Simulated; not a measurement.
# Spin–orbit coupling in the absorption of InP

InP in the cubic space group F4̄3m, a = 5.861 Å. Both runs use PBE on 10 × 10 × 10 k-points, from independent transitions between the bands; one adds spin–orbit coupling. The plot shows ε₂.

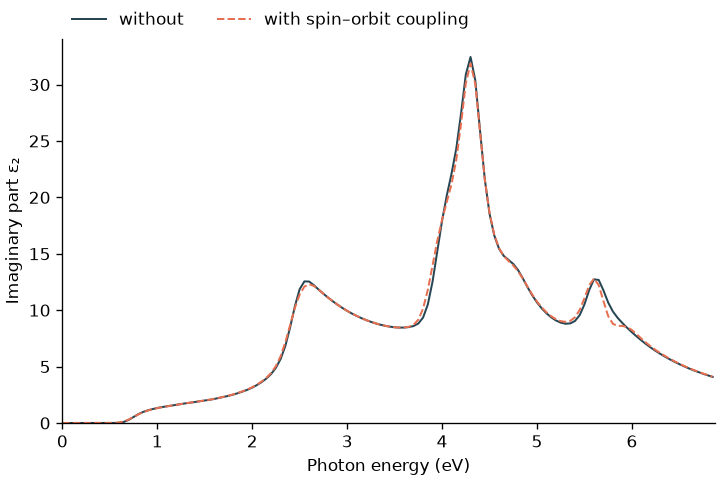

```
                     run  smallest vertical gap (eV)     ε∞  one peak of ε₂ (eV)
                 without                        0.71  11.39                  4.3
with spin–orbit coupling                        0.69  11.40                  4.3
```

The coupling changes the smallest vertical gap by −0.02 eV. In the range drawn the two curves lie at most 4 % of the tallest peak apart. Small bumps can be left over from the k-mesh. Excitons are missing, so measured absorption is stronger near its onset. Local fields are left out. PBE as a rule gives too small a gap.

Unless a measurement is named, the values are calculated.

Measured cost of the runs behind these results (SCF and optical response, InP, 2 atoms, k-mesh 7×7×7, cutoff 420 eV, dense mesh 10×10×10), all on 4 threads of Arm Neoverse V2, shared host:

| level | wall time |
| --- | --- |
| PBE | 6.8 s |
| PBE, spin-orbit | 41 s |
